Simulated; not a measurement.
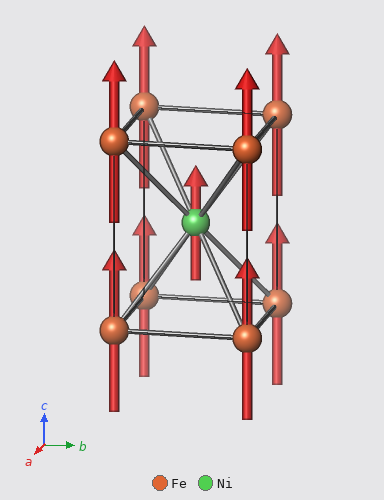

Shown here is a ball-and-stick view of the crystal, taken slightly off an axis. The edges of the simulation cell are marked. Arrows are the site magnetic moments above 0.25 μB; longer means larger, and red and blue are up and down (without spin-orbit coupling the axis itself is arbitrary).

This is the state reached for FeNi. The numbers come from DFT PBEsol, scalar-relativistic, plane waves, PAW, using a basis cut at 420 eV, k-points on a 16×16×12 grid, Gaussian smearing of 0.2 eV, collinear spins.

**Describe the spin arrangement.**

Ferromagnetic (within this cell). Site moments: 1 Fe +2.5 μB and 1 Ni +0.7 μB. The net spin moment of the whole cell is 3.1 μB.

Its origin is a structure as deposited in the Crystallography Open Database. It was relaxed with DFT PBEsol, scalar-relativistic, plane waves, PAW under a constraint or pressure on the cell, so some stress remains.

At this level of theory the run's own cell isn't at rest (compressed, at 6 GPa), so its distances can differ from those at equilibrium, the more so the softer the solid, and its magnetic state may change on relaxation.

The PBEsol cell relaxation behind this (2 atoms in its input) took 2.5 min of wall time on one thread of Arm Neoverse V2, with a peak memory of 0.54 GiB. The command was `dft run input.yaml --threads 1 --pin off --max-ram 3072MiB --backend cpu --events-out ev --progress --plain --runs-dir out`. The host was shared, and the program was a development build.
